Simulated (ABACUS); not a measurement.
## Run report: Ag, band-structure run

System: Ag (Fm-3m, 1 atom in the cell).
Method: Kohn-Sham DFT of a periodic cell, BLYP, PseudoDojo NC SR 0.5 PBE stringent, no spin polarisation (ABACUS 3.10.1).

The structure derives from an entry of the Crystallography Open Database. It belongs to a series of runs on one base structure; here: bands on the converged density.

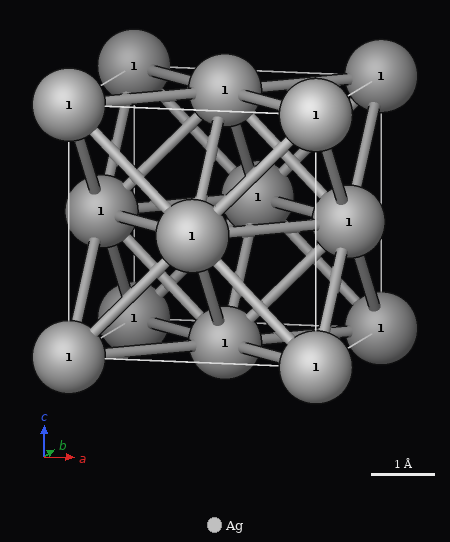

Fig. 1: The structure (ball-and-stick view of the cell 4 times as large as that of the calculation, set on its symmetry axes, seen slightly off an axis; atoms are numbered from 1 in the order of the input). Near neighbours in the crystal (not all of them lie inside the picture): Ag has 12 Ag at 2.89 Å.

### Input
```
INPUT_PARAMETERS
suffix              Ag
calculation         nscf
basis_type          pw
pseudo_dir          ./
symmetry            -1
dft_functional      GGA_X_B88+GGA_C_LYP
ecutwfc             82.0
pseudo_rcut         10
nspin               1
nbands              20
ks_solver           dav
smearing_method     fd
smearing_sigma      0.00367493
scf_thr             1e-08
scf_nmax            100
mixing_type         broyden
mixing_beta         0.7
init_chg            file
pw_diag_thr         1e-07
out_band            1
kpar                4
```

### File STRU
```
ATOMIC_SPECIES
Ag 107.8682 Ag.upf

LATTICE_CONSTANT
5.4592009917

LATTICE_VECTORS
0.0000000000 0.7071067812 0.7071067812
0.7071067812 0.0000000000 0.7071067812
0.7071067812 0.7071067812 0.0000000000

ATOMIC_POSITIONS
Cartesian

Ag
0.0
1
0.0000000000 0.0000000000 0.0000000000 1 1 1
```

### File KPT
```
K_POINTS
12
Line
0.00000000 0.00000000 0.00000000 10 // G
0.50000000 0.00000000 0.50000000 10 // X
0.50000000 0.25000000 0.75000000 10 // W
0.37500000 0.37500000 0.75000000 10 // K
0.00000000 0.00000000 0.00000000 10 // G
0.50000000 0.50000000 0.50000000 10 // L
0.62500000 0.25000000 0.62500000 10 // U
0.50000000 0.25000000 0.75000000 10 // W
0.50000000 0.50000000 0.50000000 10 // L
0.37500000 0.37500000 0.75000000 1 // K
0.62500000 0.25000000 0.62500000 10 // U
0.50000000 0.00000000 0.50000000 1 // X
```

Machine: 4 threads of Intel Xeon (Granite Rapids), 16 GiB of memory available, shared host.

Launched with:
```bash
OMP_NUM_THREADS=1 mpirun -np 4 abacus > log
```

### What the program printed
```
ABACUS v3.10.1

               Atomic-orbital Based Ab-initio Computation at UStc

 ------------------------------------------------------------------------------------

 READING GENERAL INFORMATION
                           global_out_dir = OUT.Ag/
                           global_in_card = INPUT
                               pseudo_dir = ./
                              orbital_dir =
                                    DSIZE = 4
                                    GSIZE = 1

 READING UNITCELL INFORMATION
                                    ntype = 1
                  lattice constant (Bohr) = 5.4592
              lattice constant (Angstrom) = 2.88888

 READING ATOM TYPE 1
                               atom label = Ag
                      L=0, number of zeta = 1
                      L=1, number of zeta = 1
                      L=2, number of zeta = 1
             number of atom for this type = 1

                        TOTAL ATOM NUMBER = 1
CARTESIAN COORDINATES ( UNIT =       5.459200991700 Bohr ).
    atom                   x                   y                   z     mag                  vx                  vy                  vz
tauc_Ag1            0.0000000000        0.0000000000        0.0000000000  0.0000        0.0000000000        0.0000000000        0.0000000000

                          Volume (Bohr^3) = 115.046
                             Volume (A^3) = 17.0481

 Lattice vectors: (Cartesian coordinate: in unit of a_0)
                   +0           +0.707107           +0.707107
            +0.707107                  +0           +0.707107
            +0.707107           +0.707107                  +0
 Reciprocal vectors: (Cartesian coordinate: in unit of 2 pi/a_0)
            -0.707107           +0.707107           +0.707107
            +0.707107           -0.707107           +0.707107
            +0.707107           +0.707107           -0.707107
 The esolver type has been set to : ksdft_pw

                PAO radial cut off (Bohr) = 10

 Read in pseudopotential file is Ag.upf
                     pseudopotential type = NC
          exchange-correlation functional = PBE
                 nonlocal core correction = 1
                        valence electrons = 19
                                     lmax = 2
                           number of zeta = 4
                     number of projectors = 6
                           L of projector = 0
                           L of projector = 0
                           L of projector = 1
                           L of projector = 1
                           L of projector = 2
                           L of projector = 2
 XC functional updated to : GGA_X_B88+GGA_C_LYP
          exchange-correlation functional = GGA_X_B88+GGA_C_LYP
     initial pseudo atomic orbital number = 10

 SETUP THE ELECTRONS NUMBER
            electron number of element Ag = 19
      total electron number of element Ag = 19
            AUTOSET number of electrons:  = 19
                           occupied bands = 10
                                   NBANDS = 20
                                   NLOCAL = 9

%%%%%%%%%%%%%%%%%%%%%%%%%%%%%%%%%%%%%%%%%%%%%%%%%%%%%%%%%%%%%%%%%%%%%%%%%%%%%%%%%%%%%%%%%%%%%%%%%%%%%%%%%%
 Warning: the number of valence electrons in pseudopotential > 11 for Ag: [Kr] 4d10 5s1
 Pseudopotentials with additional electrons can yield (more) accurate outcomes, but may be less efficient.
 If you're confident that your chosen pseudopotential is appropriate, you can safely ignore this warning.
%%%%%%%%%%%%%%%%%%%%%%%%%%%%%%%%%%%%%%%%%%%%%%%%%%%%%%%%%%%%%%%%%%%%%%%%%%%%%%%%%%%%%%%%%%%%%%%%%%%%%%%%%%

 SETUP THE PLANE WAVE BASIS
 energy cutoff for charge/potential (unit:Ry) = 328
            fft grid for charge/potential = [ 32, 32, 32 ]
                        fft grid division = [ 1, 1, 1 ]
        big fft grid for charge/potential = [ 32, 32, 32 ]
                                     nbxx = 32768
                                     nrxx = 32768

 SETUP PLANE WAVES FOR CHARGE/POTENTIAL
                    number of plane waves = 11575
                         number of sticks = 673

 PARALLEL PW FOR CHARGE/POTENTIAL
     PROC   COLUMNS(POT)             PW
        1            673          11575
 --------------- sum -------------------
        1            673          11575
                            number of |g| = 167
                                  max |g| = 246
                                  min |g| = 0

----------- Double Check Mixing Parameters Begin ------------
mixing_type: broyden
mixing_beta: 0.7
mixing_gg0: 1
mixing_gg0_min: 0.1
mixing_ndim: 8
----------- Double Check Mixing Parameters End ------------

 SETUP K-POINTS
                                    nspin = 1
                                   nkstot = 102
K-POINTS DIRECT COORDINATES
 KPOINTS    DIRECT_X    DIRECT_Y    DIRECT_Z  WEIGHT
       1  0.00000000  0.00000000  0.00000000  1.0000
       2  0.05000000  0.00000000  0.05000000  1.0000
       3  0.10000000  0.00000000  0.10000000  1.0000
       4  0.15000000  0.00000000  0.15000000  1.0000
       5  0.20000000  0.00000000  0.20000000  1.0000
       6  0.25000000  0.00000000  0.25000000  1.0000
       7  0.30000000  0.00000000  0.30000000  1.0000
       8  0.35000000  0.00000000  0.35000000  1.0000
       9  0.40000000  0.00000000  0.40000000  1.0000
      10  0.45000000  0.00000000  0.45000000  1.0000
      11  0.50000000  0.00000000  0.50000000  1.0000
      12  0.50000000  0.02500000  0.52500000  1.0000
      13  0.50000000  0.05000000  0.55000000  1.0000
      14  0.50000000  0.07500000  0.57500000  1.0000
      15  0.50000000  0.10000000  0.60000000  1.0000
      16  0.50000000  0.12500000  0.62500000  1.0000
      17  0.50000000  0.15000000  0.65000000  1.0000
      18  0.50000000  0.17500000  0.67500000  1.0000
      19  0.50000000  0.20000000  0.70000000  1.0000
      20  0.50000000  0.22500000  0.72500000  1.0000
      21  0.50000000  0.25000000  0.75000000  1.0000
      22  0.48750000  0.26250000  0.75000000  1.0000
      23  0.47500000  0.27500000  0.75000000  1.0000
      24  0.46250000  0.28750000  0.75000000  1.0000
      25  0.45000000  0.30000000  0.75000000  1.0000
      26  0.43750000  0.31250000  0.75000000  1.0000
      27  0.42500000  0.32500000  0.75000000  1.0000
      28  0.41250000  0.33750000  0.75000000  1.0000
      29  0.40000000  0.35000000  0.75000000  1.0000
      30  0.38750000  0.36250000  0.75000000  1.0000
[... 72 further k points ...]

           k-point number in this process = 26
       minimum distributed K point number = 25

[... K-POINTS CARTESIAN COORDINATES: 26 rows ...]

[... K-POINTS DIRECT COORDINATES: 26 rows ...]

 SETUP PLANE WAVES FOR WAVE FUNCTIONS
     energy cutoff for wavefunc (unit:Ry) = 82
              fft grid for wave functions = [ 32, 32, 32 ]
                    number of plane waves = 1917
                         number of sticks = 199

 PARALLEL PW FOR WAVE FUNCTIONS
     PROC   COLUMNS(POT)             PW
        1            199           1917
 --------------- sum -------------------
        1            199           1917

 SETUP NONLOCAL PSEUDOPOTENTIALS IN PLANE WAVE BASIS
 Ag non-local projectors:
 projector 1 L=0
 projector 2 L=0
 projector 3 L=1
 projector 4 L=1
 projector 5 L=2
 projector 6 L=2
      TOTAL NUMBER OF NONLOCAL PROJECTORS = 18

 Init Non-Local PseudoPotential table :
 Init Non-Local-Pseudopotential done.

                                     npwx = 1459

 Make real space PAO into reciprocal space.
       max mesh points in Pseudopotential = 1001
     dq(describe PAO in reciprocal space) = 0.01
                                    max q = 1091

 number of pseudo atomic orbitals for Ag is 4
WARNING: norm of atomic wavefunction # 4 of atomic type Ag is 0.999773, renormalized

 -------------------------------------------
 NONSELF-CONSISTENT
 -------------------------------------------
                                 init_chg = file
 try to read charge from file
 Read in the charge density: OUT.Ag//Ag-CHARGE-DENSITY.restart

 PW ALGORITHM --------------- ION=   1  ELEC=   1--------------------------------
 k(1/102) Iter steps (avg)=10 threshold=1e-07
 k(2/102) Iter steps (avg)=10 threshold=1e-07
 k(3/102) Iter steps (avg)=10 threshold=1e-07
 k(4/102) Iter steps (avg)=12 threshold=1e-07
 k(5/102) Iter steps (avg)=13 threshold=1e-07
 k(6/102) Iter steps (avg)=11 threshold=1e-07
 k(7/102) Iter steps (avg)=12 threshold=1e-07
 k(8/102) Iter steps (avg)=13 threshold=1e-07
 k(9/102) Iter steps (avg)=15 threshold=1e-07
 k(10/102) Iter steps (avg)=20 threshold=1e-07
 k(11/102) Iter steps (avg)=17 threshold=1e-07
 k(12/102) Iter steps (avg)=22 threshold=1e-07
 k(13/102) Iter steps (avg)=17 threshold=1e-07
 k(14/102) Iter steps (avg)=15 threshold=1e-07
 k(15/102) Iter steps (avg)=15 threshold=1e-07
 k(16/102) Iter steps (avg)=15 threshold=1e-07
 k(17/102) Iter steps (avg)=14 threshold=1e-07
 k(18/102) Iter steps (avg)=14 threshold=1e-07
 k(19/102) Iter steps (avg)=12 threshold=1e-07
 k(20/102) Iter steps (avg)=13 threshold=1e-07
 k(21/102) Iter steps (avg)=12 threshold=1e-07
 k(22/102) Iter steps (avg)=10 threshold=1e-07
 k(23/102) Iter steps (avg)=14 threshold=1e-07
 k(24/102) Iter steps (avg)=17 threshold=1e-07
 k(25/102) Iter steps (avg)=16 threshold=1e-07
 k(26/102) Iter steps (avg)=25 threshold=1e-07
[... levels at 26 k points of this process ...]

 Density error is 0.00000000000
                          Error Threshold = 1.00000000000e-07
----------------------------------------------------------
     Energy           Rydberg                 eV
----------------------------------------------------------
 E_KohnSham     -309.6993676705      -4213.6760673156
 E_KS(sigma->0) -309.6993274192      -4213.6755196686
 E_Harris       -309.6993676705      -4213.6760673156
 E_band         -16.3920892891       -223.0258164569
 E_one_elec     -120.2602100093      -1636.2240988034
 E_Hartree      71.0399418226        966.5479943759
 E_xc           -46.0964872428       -627.1748842869
 E_Ewald        -214.3825317383      -2916.8239833071
 E_entropy(-TS) -0.0000805026        -0.0010952940
 E_descf        0.0000000000         0.0000000000
 E_exx          0.0000000000         0.0000000000
 E_Fermi        1.4754276595         20.0742231554
----------------------------------------------------------

 charge density convergence is achieved
 final etot is -4213.6760673 eV
 EFERMI = 20.074223155 eV

 STATE ENERGY(eV) AND OCCUPATIONS    NSPIN == 1
 1/26 kpoint (Cartesian) = 0.0000 0.0000 0.0000 (1459 pws)
       1       -74.1129      0.0196078
       2       -37.4854      0.0196078
       3       -37.4854      0.0196078
       4       -37.4854      0.0196078
       5        10.2226      0.0196078
       6        13.0703      0.0196078
       7        13.0703      0.0196078
       8        13.0703      0.0196078
       9        14.1022      0.0196078
      10        14.1022      0.0196078
      11        34.4294        0.00000
      12        37.7212        0.00000
      13        37.7212        0.00000
      14        37.7212        0.00000
      15        43.0061        0.00000
      16        43.4151        0.00000
      17        43.4151        0.00000
      18        43.4151        0.00000
      19        47.3527        0.00000
      20        47.3527        0.00000

 2/26 kpoint (Cartesian) = 0.0000 0.070711 0.0000 (1443 pws)
       1       -74.1123      0.0196078
       2       -37.4894      0.0196078
       3       -37.4870      0.0196078
       4       -37.4870      0.0196078
       5        10.3278      0.0196078
       6        13.0297      0.0196078
       7        13.1088      0.0196078
       8        13.1088      0.0196078
       9        14.0611      0.0196078
      10        14.1201      0.0196078
      11        34.4600        0.00000
      12        37.3410        0.00000
      13        37.4360        0.00000
      14        37.4360        0.00000
      15        43.2630        0.00000
      16        43.2630        0.00000
      17        43.5573        0.00000
      18        43.5913        0.00000
      19        46.2178        0.00000
      20        47.9562        0.00000

 3/26 kpoint (Cartesian) = 0.0000 0.14142 0.0000 (1435 pws)
       1       -74.1107      0.0196078
       2       -37.5007      0.0196078
       3       -37.4915      0.0196078
       4       -37.4915      0.0196078
       5        10.6348      0.0196078
       6        12.9131      0.0196078
       7        13.2227      0.0196078
       8        13.2227      0.0196078
       9        13.9500      0.0196078
      10        14.1723      0.0196078
      11        34.5453        0.00000
      12        36.5602        0.00000
      13        36.6102        0.00000
      14        36.6102        0.00000
      15        43.2027        0.00000
      16        43.2027        0.00000
      17        43.2037        0.00000
      18        44.1192        0.00000
      19        45.7303        0.00000
      20        49.3370        0.00000

 4/26 kpoint (Cartesian) = 0.0000 0.21213 0.0000 (1439 pws)
       1       -74.1081      0.0196078
       2       -37.5183      0.0196078
       3       -37.4985      0.0196078
       4       -37.4985      0.0196078
       5        11.1088      0.0196078
       6        12.7360      0.0196078
       7        13.4074      0.0196078
       8        13.4074      0.0196078
       9        13.8148      0.0196078
      10        14.2543      0.0196078
      11        34.6689        0.00000
      12        35.3960        0.00000
      13        35.3960        0.00000
      14        35.7675        0.00000
      15        40.7106        0.00000
      16        43.5641        0.00000
      17        43.5641        0.00000
      18        44.9945        0.00000
      19        47.5888        0.00000
      20        51.0020        0.00000

 5/26 kpoint (Cartesian) = 0.0000 0.28284 0.0000 (1435 pws)
       1       -74.1049      0.0196078
       2       -37.5404      0.0196078
       3       -37.5074      0.0196078
       4       -37.5074      0.0196078
       5        11.6425      0.0196078
       6        12.5199      0.0196078
       7        13.6544      0.0196078
       8        13.6544      0.0196078
       9        13.7791      0.0196078
      10        14.3592      0.0196078
      11        34.0101        0.00000
      12        34.0101        0.00000
      13        34.8110        0.00000
      14        35.0158        0.00000
      15        38.1640        0.00000
      16        44.3414        0.00000
      17        44.3414        0.00000
      18        46.2061        0.00000
      19        49.7137        0.00000
      20        50.6469        0.00000

 6/26 kpoint (Cartesian) = 0.0000 0.35355 0.0000 (1427 pws)
       1       -74.1013      0.0196078
       2       -37.5647      0.0196078
       3       -37.5172      0.0196078
       4       -37.5172      0.0196078
       5        11.9795      0.0196078
       6        12.2889      0.0196078
       7        13.9494      0.0196078
       8        13.9494      0.0196078
       9        14.1187      0.0196078
      10        14.4773      0.0196078
      11        32.6181        0.00000
      12        32.6181        0.00000
      13        33.8825        0.00000
      14        34.9539        0.00000
      15        36.2349        0.00000
      16        45.4668        0.00000
      17        45.4668        0.00000
      18        47.7333        0.00000
      19        49.9319        0.00000
      20        51.5557        0.00000

[... levels at 20 further k points ...]

 --------------------------------------------
 !FINAL_ETOT_IS -4213.676067315617 eV
 --------------------------------------------

 Output bands in file: OUT.Ag/BANDS_1.dat
```

### Results in brief

| quantity | value |
| --- | --- |
| outcome | converged |
| space group (tolerance 0.01 Å) | Fm-3m (225) |
| electrons treated | 19 |
| Fermi energy of the self-consistent step | 18.369 eV |
| wall time | 1.8 s (CPU time 7 s) |
| peak memory | 0.32 GiB |
